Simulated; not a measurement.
# CdO (Monteponite, Fm-3m): phonons up a ladder of methods, part 3 of 3

Aim: how much do the phonons of CdO (Monteponite, Fm-3m) hang on the functional and the potentials, and what does each cost?

DFT PBEsol, scalar-relativistic, plane waves, PAW; PAW set soft_1 (the session's first sound run).

So far, highest optical mode at the zone centre (no LO-TO term) (cm⁻¹): step 4 (phonons at this level, level PBEsol, PAW; PAW set soft 1) 254; step 6 (LDA, PAW; PAW set soft_1, cell volume -3.5 %) 268; step 8 (PBE, PAW; PAW set soft_1, cell volume +5.0 %) 228.

## (9) Relaxation at the next level, level PBE+D3(BJ), PAW; PAW set soft 1, dispersion d3bj (continued)

Level of this step: DFT PBE+D3(BJ), scalar-relativistic, plane waves, PAW; PAW set soft_1.

Step by step:

```tsv
step	energy less that of the first step (eV)	largest force component (eV/Å)	pressure (GPa)	volume (Å³)
1	0.0000	0.0000	3.30	25.80
2	-0.0043	0.0000	-0.57	26.50
3	-0.0047	0.0000	-0.02	26.39
4	-0.0048	0.0000	0.00	26.39
5*	-0.0061	0.0000	0.07	26.39
6	-0.0061	0.0000	0.00	26.40
7*	-0.0061	0.0000	0.00	26.40
```

Relaxation steps marked * repeat the geometry before them on a plane-wave basis chosen anew for their cell, so energy and pressure can jump there.

Forces are held to the 48 operations that the run works with; a distortion that breaks them can't arise in this run.

```tsv
conventional cell, symmetrised	before	after	change
a (Å)	4.691	4.727	+0.8 %
b (Å)	4.691	4.727	+0.8 %
c (Å)	4.691	4.727	+0.8 %
volume (Å³/atom)	12.90	13.20	+2.3 %
```

Final coordinates:

```
Cd O
1.0
     0.00000    2.36348    2.36348
     2.36348    0.00000    2.36348
     2.36348    2.36348    0.00000
Cd O
1 1
Direct
  0.00000 0.00000 0.00000
  0.50000 0.50000 0.50000
```

The volume is 13.20 Å³/atom, +2.3 % against the base level.

## (10) Phonons at this level, level PBE+D3(BJ), PAW; PAW set soft 1, dispersion d3bj

Phonons at this level's own cell.

Contents of input.yaml:

```yaml
crystal:
  lattice:
    - [0.0, 2.363475299, 2.363475299]
    - [2.363475299, 0.0, 2.363475299]
    - [2.363475299, 2.363475299, 0.0]
  atoms:
    - { symbol: Cd, position: [0.0, 0.0, 0.0] }
    - { symbol: O, position: [0.5, 0.5, 0.5] }
kpoints:
  mp_grid: { grid: [16, 16, 16] }
hamiltonian:
  xc: pbe
  dispersion: d3bj
  pseudopotentials: { kind: paw, paw: { folder: soft_1 } }
scf:
  occupations: { method: methfessel_paxton, width: 0.2 }
output:
  eigenvalues: true
phonons:
  method: dfpt
```

Run with:

```sh
> dft run input.yaml --threads 4 --pin off --max-ram 16384MiB --backend cpu --events-out ev --progress --plain --runs-dir out
```

Numbers of over 12 decimals in the logs are rounded to 6 here.

The program printed:

```text
[...]
Crystal: 2 atoms, lattice volume = 26.405 Å³
Basis set: ecut = 420 eV, 531 PW (Γ), exchange–correlation on 48×48×48 points (8 copies of the dense FFT grid, shifted against one another)
Bands: 17, of which v1, the nominal top of the filled ones, is band 13 counted from 1 (12 counted from 0)
Symmetry: 48 space group operations
k-points: 349 of 4096 (irreducible under 8 space group operations, time reversal used)
[...]
ASR residual: 5.667e-5 → 0.000e0 eV/Å²; symmetrization residual: 1.014e-6 eV/Å²
  pairwise dispersion correction: d3bj (s6 = 1.0, s8 = 0.7875, a1 = 0.4289, a2_bohr = 4.4407), with the weights of each atom's references fixed at the reference crystal's, and the forces and stress that the weights' published response gives there kept as a pressure on the atom's counted neighbours (hamiltonian.dispersion)
  ASR residual per site (eV/Å²): 1.49e-5 5.67e-5
  Γ frequencies (cm⁻¹): 0.00 0.00 0.00 248.81 248.81 248.81
[...]
[key lines of the parts left out:]
SCF converged after 8 iterations
Free energy (F): -8822.083749 eV
Fermi energy:    12.366787 eV
```

It took 12 s on 4 threads of Arm Neoverse V1, shared host; peak memory 0.72 GiB; 43 s of CPU time.

Patterns of degenerate modes are one choice out of their space. Modes at Γ, with each element's share of the kinetic energy:

```tsv
mode	frequency (cm⁻¹)	symmetry	Cd %	O %
1	0.0	acoustic	88	12
2	0.0	acoustic	88	12
3	0.0	acoustic	88	12
4	248.8	T1u	12	88
5	248.8	T1u	12	88
6	248.8	T1u	12	88
```

The highest optical mode at the zone centre (no LO-TO term) is 248.8 cm⁻¹, -4.8 cm⁻¹ against the base run, at a volume +2.3 % from the base.

## (11) Side by side

Times are for 4 threads of Arm Neoverse V1, shared host. Results by setting:

```tsv
no.	level	highest optical mode at the zone centre (no LO-TO term) (cm⁻¹)	volume per atom (Å³)	time	memory (GiB)
1	PBEsol, PAW; PAW set soft_1	253.6	12.90	12 s	0.72
2	LDA, PAW; PAW set soft_1	267.9	12.45	11 s	0.70
3	PBE, PAW; PAW set soft_1	228.0	13.55	12 s	0.72
4	PBE+D3(BJ), PAW; PAW set soft_1	248.8	13.20	12 s	0.72
```

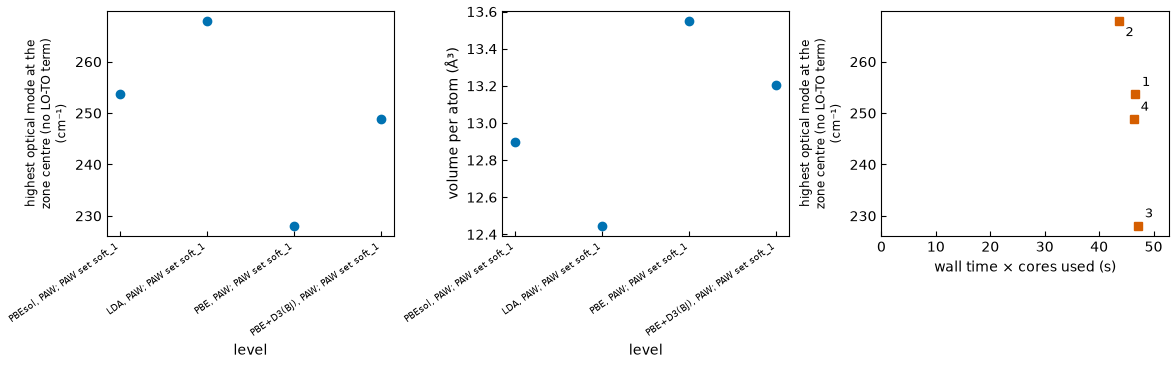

The series as plots; the last panel sets the first result against cost, with the runs numbered as in the table.

## (12) The ladder

All rungs together, with their cost.

Cost is the CPU time of the rung's last relaxation and its phonon run. Ladder, by row:

```tsv
level	volume (Å³/atom)	gap on mesh (eV)	highest optical mode at Γ (cm⁻¹)	lowest solved mode, acoustic zeros apart (cm⁻¹)	highest frequency (cm⁻¹)	zero-point energy (eV/cell)	mean ε∞	core-minutes
PBEsol, PAW; PAW set soft_1	12.9	0	253.6	253.6	–	–	–	0.9
LDA, PAW; PAW set soft_1	12.45	0	267.9	267.9	–	–	–	1.1
PBE, PAW; PAW set soft_1	13.55	0	228	228	–	–	–	1.1
PBE+D3(BJ), PAW; PAW set soft_1	13.2	0	248.8	248.8	–	–	–	1.1
```

## (13) What came out

| Item | Value |
| --- | --- |
| highest optical mode at the zone centre (no LO-TO term), PBEsol, PAW; PAW set soft_1 | 254 cm⁻¹ |
| highest optical mode at the zone centre (no LO-TO term), LDA, PAW; PAW set soft_1 | 268 cm⁻¹ |
| highest optical mode at the zone centre (no LO-TO term), PBE, PAW; PAW set soft_1 | 228 cm⁻¹ |
| highest optical mode at the zone centre (no LO-TO term), PBE+D3(BJ), PAW; PAW set soft_1 | 249 cm⁻¹ |

Across the rungs the highest optical mode at the zone centre (no LO-TO term) spans 228 cm⁻¹ (PBE, PAW; PAW set soft_1) to 268 cm⁻¹ (LDA, PAW; PAW set soft_1), a spread of 15.7 % of the base value, while the cell spans 12.45 (LDA, PAW; PAW set soft_1) to 13.55 Å³/atom (PBE, PAW; PAW set soft_1). Rung by rung, a larger cell goes with a softer mode, which suggests that volume drives much of the spread. The phonon runs cost from 40 s (LDA, PAW; PAW set soft_1) to 43 s (PBE, PAW; PAW set soft_1) of CPU time. With no gap, or one that is small against the smearing, the frequencies hang on the k mesh and the smearing, most of all near Kohn anomalies. A semilocal functional can close a gap that the real compound would have, so the metallic treatment may be an artefact of the level. The PAW files were made for PBE and serve the other functionals too. In the phonons the program treats the change of the C6 weights of the dispersion term with coordination only in part. These are harmonic frequencies at zero temperature: anharmonic shifts, linewidths and thermal expansion are left out.

Computed beside measured:

```
                            quantity  measured  PBEsol, PAW; PAW set soft_1  LDA, PAW; PAW set soft_1  PBE, PAW; PAW set soft_1  PBE+D3(BJ), PAW; PAW set soft_1
infrared mode, zone-centre TO (cm⁻¹)       262                 254 (-3.2 %)              268 (+2.3 %)             228 (-13.0 %)                     249 (-5.0 %)
```

Measured values from pmc:5244377 (2017).

**Verdict.** For the infrared mode, of the levels listed nearest comes LDA, PAW; PAW set soft_1 (+2.3 %, good agreement) and farthest PBE, PAW; PAW set soft_1 (-13.0 %, a clear miss). The grades are ours: good and fair within 3 and 7 % for the infrared mode. For infrared mode the calculation has a static lattice, without zero-point motion or thermal expansion.

[Logs are printed without paths, hosts, clocks, repeated set-up lines and the standing remarks that a program may print on its own settings, such as how far it seeks lower states.]

[Hosts, paths, dates, database ids (printed as entryN), source tags and the programs' standing remarks are cut or masked in the printed files.]
